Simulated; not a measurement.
# C₂H₅Cl₂GaO: one molecule under many settings

Aim: run C₂H₅Cl₂GaO under a spread of inputs, and see what each costs and gives.

The runs use an electronic-structure code, Gaussian basis; the settings change from run to run.

### 1 The relaxed structure

The structure was relaxed beforehand with PBE0-D4 in a triple-zeta def2 set.

SMILES `CC[O][Ga]([Cl])[Cl]`, 11 atoms, charge 0, spin multiplicity 1.

Atoms are counted from 1 here; the program's logs count them from 0.

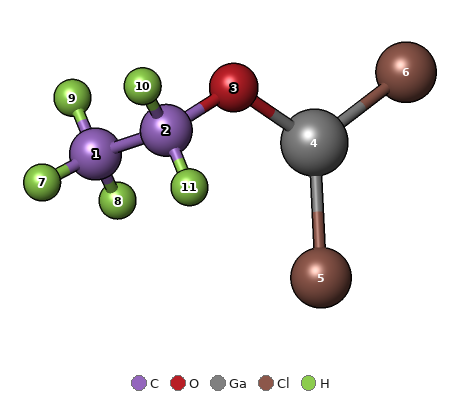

The geometry (carbon purple, oxygen red, gallium grey, chlorine brown, hydrogen green); atoms are numbered from 1 in the order of the file.

### 2 r2SCAN/def2-TZVPP

Set apart from the defaults: multiplicity 3, a point charge of 0.50 e beside it, D3(BJ) with three-body dispersion.

in.yaml

```yaml
crystal:
  periodic: [false, false, false]
  atoms:
    - {symbol: C, position_ang: [-0.096208, -1.391151, 0.568727]}
    - {symbol: C, position_ang: [0.879972, -0.258072, 0.354938]}
    - {symbol: O, position_ang: [0.263070, 1.007107, 0.531102]}
    - {symbol: Ga, position_ang: [-0.658532, 1.789821, -0.747650]}
    - {symbol: Cl, position_ang: [-0.724026, 0.949280, -2.698948]}
    - {symbol: Cl, position_ang: [-1.660460, 3.599140, -0.325312]}
    - {symbol: H, position_ang: [0.415103, -2.355111, 0.504687]}
    - {symbol: H, position_ang: [-0.881573, -1.379229, -0.193074]}
    - {symbol: H, position_ang: [-0.565061, -1.312552, 1.551644]}
    - {symbol: H, position_ang: [1.688028, -0.309342, 1.091715]}
    - {symbol: H, position_ang: [1.339689, -0.339891, -0.637830]}
basis:
  gaussian: {orbitals: def2-TZVPP, point_charges: [{charge: 0.50, position_ang: [4.758, -0.150, -0.093]}]}
magnetization: {spin_polarized: true, initial_magnetization: 2}
hamiltonian: {xc: {name: r2SCAN}, dispersion: d3bjatm}
```

Command:

```console
$ dft run in.yaml --threads 4 --pin off --events-out ev --progress --plain --max-ram 11315MiB
```

Log:

```text
Functional definition: r2SCAN
  name "r2SCAN"
  cite "Furness, Kaplan, Ning, Perdew & Sun, J. Phys. Chem. Lett. 11, 8208 (2020) doi:10.1021/acs.jpclett.0c02405"
  cite "Furness, Kaplan, Ning, Perdew & Sun, J. Phys. Chem. Lett. 11, 9248 (2020) doi:10.1021/acs.jpclett.0c03077"
  parent r2scan
  parameter k0 = 0.174
  parameter k1 = 0.065
  parameter a1 = 4.9479
  exchange = r2scan_x(k0 = k0, k1 = k1, a1 = a1)
  correlation = r2scan_c
1762 factors; their error is unknown
mean field evaluation 1: about -81604.8154 eV, gradient 6.2e1 eV
mean field evaluation 2: about -81399.9487 eV, gradient 1.9e2 eV
mean field evaluation 4: about -81609.8554 eV, gradient 5.2e1 eV
mean field evaluation 8: about -81621.8588 eV, gradient 1.1e1 eV
mean field evaluation 16: about -81622.6837 eV, gradient 3.0e-1 eV
mean field evaluation 32: about -81622.6433 eV, gradient 5.6e-5 eV
mean field evaluation 64: about -81621.8979 eV, gradient 8.0e0 eV
mean field evaluation 96: about -81622.5131 eV, gradient 4.3e0 eV
mean field -81622.64330405 eV, -2999.5768156091 hartree, gradient 1.8e-6 eV, S^2 2.006160; 10 other end points of the search recorded, 0 dependent functions left out
reference -81622.64331904 eV, -2999.5768161600 hartree; 46, 44 occupied and 249, 251 virtual orbitals, 1762 factors
Total energy: -81622.72224997 eV, -2999.5797168180 hartree
```

Wall time 65 s (4 threads of Intel Xeon Platinum 8488C, shared host); peak memory 1.4 GiB.

⟨S²⟩ 2.006.

### 3 RPBE/cc-pVTZ-DK

Set apart from the defaults: unrestricted orbitals, D4 dispersion.

Edit in.yaml of step 2 so:

```diff
@@ -15,4 +15,4 @@
 basis:
-  gaussian: {orbitals: def2-TZVPP, point_charges: [{charge: 0.50, position_ang: [4.758, -0.150, -0.093]}]}
-magnetization: {spin_polarized: true, initial_magnetization: 2}
-hamiltonian: {xc: {name: r2SCAN}, dispersion: d3bjatm}
+  gaussian: {orbitals: cc-pVTZ-DK}
+magnetization: {spin_polarized: true, initial_magnetization: 0}
+hamiltonian: {xc: {name: RPBE}, dispersion: d4}
```

The command is unchanged.

Log:

```text
Functional definition: RPBE
  name "RPBE"
  cite "Hammer, Hansen & Nørskov, Phys. Rev. B 59, 7413 (1999) doi:10.1103/PhysRevB.59.7413"
  cite "Perdew, Burke & Ernzerhof, Phys. Rev. Lett. 77, 3865 (1996) doi:10.1103/PhysRevLett.77.3865"
  parameter kappa = 0.804
  parameter beta = 0.06672455060314922
  exchange = rpbe_x(kappa = kappa, mu = beta*pi^2/3)
  correlation = pbe_c(beta = beta)
1723 factors; their error is unknown
mean field evaluation 1: about -82212.7403 eV, gradient 5.7e1 eV
mean field evaluation 2: about -82107.5399 eV, gradient 1.5e2 eV
mean field evaluation 4: about -82225.3313 eV, gradient 1.1e1 eV
mean field evaluation 8: about -82225.7537 eV, gradient 1.6e-1 eV
mean field evaluation 16: about -82225.7118 eV, gradient 3.9e-3 eV
mean field -82225.71175323 eV, -3021.7391723421 hartree, gradient 1.9e-5 eV, S^2 0.000000; 0 other end points of the search recorded, 0 dependent functions left out
reference -82225.71180212 eV, -3021.7391741385 hartree; 45, 45 occupied and 226, 226 virtual orbitals, 1723 factors
Total energy: -82226.65228851 eV, -3021.7737363762 hartree
Relativity: scalar
```

It took 5.5 s on 4 threads of Intel Xeon Platinum 8488C, shared host; peak memory 0.54 GiB.

⟨S²⟩ 0.000.

### 4 SVWN5/def2-TZVPD

This run has high accuracy.

Edit in.yaml of step 3 so:

```diff
@@ -15,4 +15,4 @@
 basis:
-  gaussian: {orbitals: cc-pVTZ-DK}
-magnetization: {spin_polarized: true, initial_magnetization: 0}
-hamiltonian: {xc: {name: RPBE}, dispersion: d4}
+  gaussian: {orbitals: def2-TZVPD}
+hamiltonian: {xc: {name: SVWN5}}
+accuracy: high
```

Same command.

Log:

```text
Functional definition: SVWN5
  name "SVWN5"
  cite "Dirac, Proc. Camb. Phil. Soc. 26, 376 (1930) doi:10.1017/S0305004100016108"
  cite "Slater, Phys. Rev. 81, 385 (1951) doi:10.1103/PhysRev.81.385"
  cite "Vosko, Wilk & Nusair, Can. J. Phys. 58, 1200 (1980) doi:10.1139/p80-159"
  exchange = slater_x
  correlation = vwn5_c
4831 factors; integrals over basis functions are off by at most 2.1e-8 eV
mean field evaluation 1: about -81419.3530 eV, gradient 9.1e1 eV
mean field evaluation 2: about -81290.2327 eV, gradient 2.3e2 eV
mean field evaluation 4: about -81434.3608 eV, gradient 1.9e1 eV
mean field evaluation 8: about -81434.9509 eV, gradient 3.1e-1 eV
mean field evaluation 16: about -81434.9508 eV, gradient 4.8e-4 eV
mean field -81434.95075762 eV, -2992.6792417503 hartree, gradient 5.1e-8 eV, S^2 0.000000; 0 other end points of the search recorded, 0 dependent functions left out
reference -81434.95076375 eV, -2992.6792419758 hartree; 45, 45 occupied and 260, 260 virtual orbitals, 4831 factors
Total energy: -81434.95076375 eV, -2992.6792419758 hartree
```

Run time: 17 s. Hardware: 4 threads of Intel Xeon Platinum 8488C, shared host; peak memory 2.6 GiB.

### 5 PBEsol/aug-cc-pVDZ

This run has a grid of angular degree 11, relativity set to scalar.

Edit in.yaml of step 4 so:

```diff
@@ -15,4 +15,4 @@
 basis:
-  gaussian: {orbitals: def2-TZVPD}
-hamiltonian: {xc: {name: SVWN5}}
-accuracy: high
+  gaussian: {orbitals: aug-cc-pVDZ, final_grid: {core_spheres: 5, valence_spheres: 4, degree: 11}}
+hamiltonian: {xc: {name: PBEsol}, pseudopotentials: {relativity: scalar}}
+output: {forces: true}
```

Launched as before.

Log, cut to the lines that bear on the results:

```text
Functional definition: PBEsol
  name "PBEsol"
  cite "Perdew et al., Phys. Rev. Lett. 100, 136406 (2008) doi:10.1103/PhysRevLett.100.136406"
  cite "Perdew, Burke & Ernzerhof, Phys. Rev. Lett. 77, 3865 (1996) doi:10.1103/PhysRevLett.77.3865"
  parent pbesol
[...]
2045 factors; their error is unknown
[...]
mean field -81992.36526332 eV, -3013.1638470056 hartree, gradient 3.4e-5 eV, S^2 0.000000; 0 other end points of the search recorded, 0 dependent functions left out
[...]
reference -81992.36535644 eV, -3013.1638504279 hartree; 45, 45 occupied and 159, 159 virtual orbitals, 2045 factors
Total energy: -81992.36535644 eV, -3013.1638504279 hartree
Relativity: scalar
Atom 0 at    -0.096208    -1.391151     0.568727 Å, force     0.232364     0.261459     0.085171 eV/Å
Atom 1 at     0.879972    -0.258072     0.354938 Å, force    -0.203401    -0.343409    -0.178510 eV/Å
Atom 2 at     0.263070     1.007107     0.531102 Å, force    -0.013388     0.424337     0.547868 eV/Å
Atom 3 at    -0.658532     1.789821    -0.747650 Å, force    -0.181141    -0.228993    -0.083951 eV/Å
Atom 4 at    -0.724026     0.949280    -2.698948 Å, force     0.073552     0.129481    -0.247902 eV/Å
Atom 5 at    -1.660460     3.599140    -0.325312 Å, force    -0.061402     0.130567    -0.004669 eV/Å
Atom 6 at     0.415103    -2.355111     0.504687 Å, force     0.218421    -0.525890    -0.034666 eV/Å
Atom 7 at    -0.881573    -1.379229    -0.193074 Å, force    -0.361751     0.021836    -0.358675 eV/Å
Atom 8 at    -0.565061    -1.312552     1.551644 Å, force    -0.167483     0.154130     0.423579 eV/Å
Atom 9 at     1.688028    -0.309342     1.091715 Å, force     0.332568     0.082446     0.355420 eV/Å
Atom 10 at     1.339689    -0.339891    -0.637830 Å, force     0.131663    -0.105965    -0.503666 eV/Å
Dipole moment:     0.174717    -0.344263     0.085552 e Å
```

Wall time 1.8 s (4 threads of Intel Xeon Platinum 8488C, shared host); peak memory 0.38 GiB.

Largest force 0.693 eV/Å, dipole 1.90 D.

### 6 wB97M-V/cc-pVTZ-DK

This run has charge -1, multiplicity 2.

Edit in.yaml of step 5 so:

```diff
@@ -15,4 +15,6 @@
 basis:
-  gaussian: {orbitals: aug-cc-pVDZ, final_grid: {core_spheres: 5, valence_spheres: 4, degree: 11}}
-hamiltonian: {xc: {name: PBEsol}, pseudopotentials: {relativity: scalar}}
+  gaussian: {orbitals: cc-pVTZ-DK}
+total_charge: -1
+magnetization: {spin_polarized: true, initial_magnetization: 1}
+hamiltonian: {xc: {name: wB97M-V}}
 output: {forces: true}
```

The command is unchanged.

Log:

```text
Functional definition: wB97M-V
  name "wB97M-V"
  cite "Mardirossian & Head-Gordon, J. Chem. Phys. 144, 214110 (2016) doi:10.1063/1.4952647"
  cite "Becke, J. Chem. Phys. 107, 8554 (1997) doi:10.1063/1.475007"
  cite "Vydrov & Van Voorhis, J. Chem. Phys. 133, 244103 (2010) doi:10.1063/1.3521275"
  # Of w^i u^j: cxij and so on, Table III.
  parameter omega = 0.3/bohr
  parameter cx = 0.15
  parameter cx01 = 1.007
  parameter cx10 = 0.259
  parameter css00 = 0.443
  parameter css04 = -1.437
  parameter css10 = -4.535
  parameter css20 = -3.390
  parameter css43 = 4.278
  parameter cos00 = 1.000
  parameter cos10 = 1.358
  parameter cos20 = 2.924
  parameter cos21 = -8.812
  parameter cos60 = -1.390
  parameter cos61 = 9.142
  parameter b = 6.0
  parameter c = 0.01
  gx(w, u) = 1 - cx + cx01*u + cx10*w
  gss(w, u) = css00 + css04*u^4 + css10*w + css20*w^2 + css43*w^4*u^3
  gos(w, u) = cos00 + cos10*w + (cos20 + cos21*u)*w^2 + (cos60 + cos61*u)*w^6
  exchange = spin_sum(e_x_unif_sr(omega)*gx(b97_w, b97_u_x)) + cx*exact_x_sr(omega) + exact_x_lr(omega)
  correlation = spin_sum(e_c_pw_mod_same_spin*gss(b97_w, b97_u_same))
      + integral(e_c_pw_mod_opposite_spin*gos(b97_w_opposite, b97_u_opposite)) + vv10(b, c)
1762 factors; their error is unknown
371 factors; integrals over basis functions are off by at most 2.2e-5 eV
mean field evaluation 1: about -82218.0924 eV, gradient 2.7e1 eV
mean field evaluation 2: about -82218.3726 eV, gradient 2.9e1 eV
mean field evaluation 4: about -82221.0344 eV, gradient 1.6e0 eV
mean field evaluation 8: about -82221.0604 eV, gradient 7.5e-2 eV
mean field evaluation 16: about -82221.2630 eV, gradient 7.2e-3 eV
mean field evaluation 32: about -82221.2630 eV, gradient 1.6e-5 eV
mean field -82221.26299899 eV, -3021.5756836392 hartree, gradient 1.6e-5 eV, S^2 0.752404; 2 other end points of the search recorded, 0 dependent functions left out
the calculation of the forces begins
reference -82221.26305266 eV, -3021.5756856115 hartree; 46, 45 occupied and 225, 226 virtual orbitals, 1762 factors
Total energy: -82221.26305266 eV, -3021.5756856115 hartree
Relativity: scalar
Atom 0 at    -0.096208    -1.391151     0.568727 Å, force    -0.161149    -0.325267    -0.030342 eV/Å
Atom 1 at     0.879972    -0.258072     0.354938 Å, force    -0.022774     0.811739     0.177915 eV/Å
Atom 2 at     0.263070     1.007107     0.531102 Å, force     1.369144    -1.431491     1.701354 eV/Å
Atom 3 at    -0.658532     1.789821    -0.747650 Å, force    -0.015403    -0.182861     0.202366 eV/Å
Atom 4 at    -0.724026     0.949280    -2.698948 Å, force     0.024688    -1.315029    -2.778841 eV/Å
Atom 5 at    -1.660460     3.599140    -0.325312 Å, force    -1.383270     2.678292     0.722889 eV/Å
Atom 6 at     0.415103    -2.355111     0.504687 Å, force     0.025129    -0.089374     0.022300 eV/Å
Atom 7 at    -0.881573    -1.379229    -0.193074 Å, force     0.093079     0.090803     0.108615 eV/Å
Atom 8 at    -0.565061    -1.312552     1.551644 Å, force     0.003715     0.036017    -0.067119 eV/Å
Atom 9 at     1.688028    -0.309342     1.091715 Å, force     0.098382    -0.221853    -0.021000 eV/Å
Atom 10 at     1.339689    -0.339891    -0.637830 Å, force    -0.031542    -0.050975    -0.038140 eV/Å
Dipole moment:     0.288039    -0.578857     0.229356 e Å
```

Wall time 65 s (4 threads of Intel Xeon Platinum 8488C, shared host); peak memory 2.6 GiB.

Largest force 3.100 eV/Å, ⟨S²⟩ 0.752.

(Continued in part 2 of 2.)
